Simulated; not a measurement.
**CHN: vertical energies of changing the electron count in Python**

What does it cost to change the electron count of CHN? The task is vertical energies of changing the electron count, for CHN. SMILES: C#N.

All numbers are computed with an electronic-structure code through its Python package. Level of theory: CCSD(T)/def2-TZVPP.

**What was measured.**

In solid argon at 5 K, infrared absorption places the bend of HCN at 720.9 ± 0.2 cm⁻¹, the C–N stretch of the isolated molecule at 2093.1 cm⁻¹ and the C–H stretch at 3305.5 ± 0.2 cm⁻¹ [3]. Gaseous HCN formed by 193 nm photolysis of methyl cyanoformate emits near 700 cm⁻¹ (bend), 1410 cm⁻¹ (bend overtone) and 3310 cm⁻¹ (C–H stretch), bands that emerge only after spectral reconstruction [1]. The two C–H positions agree within the 12 cm⁻¹ resolution of the emission spectra. The difference in the bend is no measure of the matrix shift, as the emission band lies at the edge of the detected range and the gas-phase fundamental is roughly 710 cm⁻¹. A harmonic calculation should place the C–H stretch roughly 130 cm⁻¹ above the observed fundamental. In circumstellar gas around V4334 Sgr, low-resolution absorption features at 14.03 and 14.14 µm are assigned to the 2ν₂–ν₂ hot band of H¹²CN and the Q branch of H¹³CN [2].

For HCN in a large excess of solid NH₃, isothermal infrared kinetics between 60 and 105 K give an Arrhenius activation energy of 2.7 ± 0.4 kJ/mol for the formation of NH₄⁺CN⁻, with a prefactor of only 0.016 s⁻¹ [4]. So small a prefactor suggests an effective energy for the ice, not the barrier of an elementary gas-phase step.

Sources

[1] "Predissociation of methyl cyanoformate: The HCN and HNC channels" (2016, arXiv:1606.06230)
[2] "The infrared view of dust and molecules around V4334 Sgr (Sakurai's Object): a 20-year retrospective" (2020, arXiv:2002.00907)
[3] "Cyanides, Isocyanides, and Hydrides of Zn, Cd and Hg from Metal Atom and HCN Reactions: Matrix Infrared Spectra and Electronic Structure Calculations" (2021, doi:10.1002/cphc.202100011)
[4] "The thermal reactivity of HCN and NH3 in interstellar ice analogues" (2012, arXiv:1210.7066)

Compared below:

“The C(3P) + NH3 reaction in interstellar chemistry: I. Investigation of the product formation channels”, 2016, arxiv:1603.08257 quotes, for the gas of CHN: ionisation energy 13.6 eV (adiabatic).

The results are compared with them further down.

## Step 1: The structure

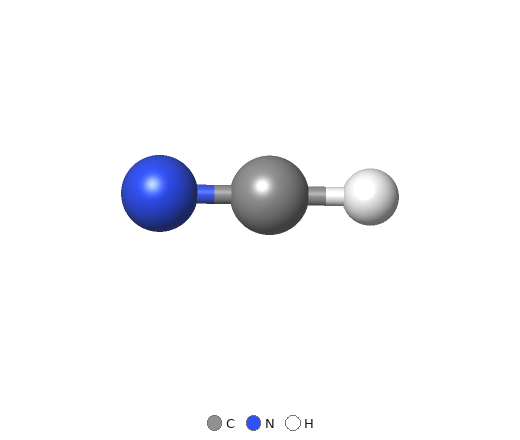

The structure that the script starts from, seen from a chosen angle (carbon grey, nitrogen blue, hydrogen white).

Input file chn.xyz:

```xyz
3

C    -0.03170   -0.00050    0.00000
N     1.12820    0.01690    0.00000
H    -1.09650   -0.01640    0.00000
```

## Step 2: The code

Input file run_ip.py:

```python
"""Vertical ionisation energy of CHN."""

from dataclasses import dataclass

import dft as az


@dataclass
class RunConfig:
    basis: str = "def2-TZVPP"
    method: str = "CCSD(T)"


settings = RunConfig()


def single_point(molecule, charge=0, unpaired=0):
    calc = (
        molecule.calculation()
        .basis(gaussian=settings.basis)
        .correlation(settings.method)
    )
    if charge:
        calc = calc.charge(charge)
    if unpaired:
        calc = calc.spin("collinear", total=unpaired)
    report = calc.run(threads=1, pin="off").report
    if report["published_state_doubts"]:
        print("  doubts:", report["published_state_doubts"])
    return report["free_energy_ev"]

chn = az.Crystal.molecule_from_extxyz("chn.xyz")

# total-energy differences at one geometry
parent = single_point(chn, 0, 0)
cation = single_point(chn, 1, 1)
print(f"E(N)   = {parent:.5f} eV")
print(f"E(N-1) = {cation:.5f} eV  (1 unpaired)")
print(f"vertical ionisation energy {cation - parent:.3f} eV")
```

## Step 3: The input behind the calls

The engine receives this input (first run):

```yaml
crystal:
  periodic: [false, false, false]
  atoms:
    - { symbol: C, position_ang: [-0.0317, -0.0005, 0.0] }
    - { symbol: "N", position_ang: [1.1282, 0.0169, 0.0] }
    - { symbol: H, position_ang: [-1.0965, -0.0164, 0.0] }
basis:
  gaussian:
    orbitals: def2-TZVPP
correlation:
  method: ccsd_t
```

## Step 4: Running it

Run with:

```sh
$ python run_ip.py
```

What it wrote:

```text
E(N)   = -2538.21627 eV
E(N-1) = -2524.53648 eV  (1 unpaired)
vertical ionisation energy 13.680 eV
```

Run time: 16 s. Hardware: 1 thread of Arm Neoverse V1, shared host; peak memory 0.36 GiB.

## Step 5: What changed from run to run

The engine's inputs for the other runs:

Run 2, against run 1:

```diff
@@ -9,0 +10,4 @@
+magnetization:
+  spin_polarized: true
+  initial_magnetization: 1.0
+total_charge: 1.0
```

## Step 6: Run by run

One row for each of the 2 runs:

| run | system | unpaired or total moment | energy (eV) | <S²> | iterations in all | CPU time (s) |
| --- | --- | --- | --- | --- | --- | --- |
| 1 | CHN | not set | -2538.2163 | 0.00 | 18 | 1.4 |
| 2 | CHN, charge +1 | 1 | -2524.5365 | 0.76 | 189 | 14 |

Totals carry meaning only in balanced differences at one level of theory.

## Step 7: What came out

```
                  quantity      value
vertical ionisation energy  13.680 eV
             runs compared          2
```

**Reading.** The ionisation energy is a difference of two total energies at the neutral geometry. A measured ionisation energy of CHN is 13.6 eV (quoted in “The C(3P) + NH3 reaction in interstellar chemistry: I. Investigation of the product formation channels”, 2016, arxiv:1603.08257); the calculated 13.68 eV misses it by +0.6 %. 2 values of this kind are on record in papers (13.6 to 13.61 eV); this one was drawn at random among those near the lowest. The calculated value is vertical, at the geometry of the script. At this unrelaxed geometry removing an electron costs 13.68 eV. The geometry is a force-field or estimated start, not a minimum of this method, and the basis set is short of its limit. All parts are taken at fixed geometry, without zero-point energy. At an unrelaxed start these energies can be a whole eV from those at the minimum, and a small affinity can change sign.
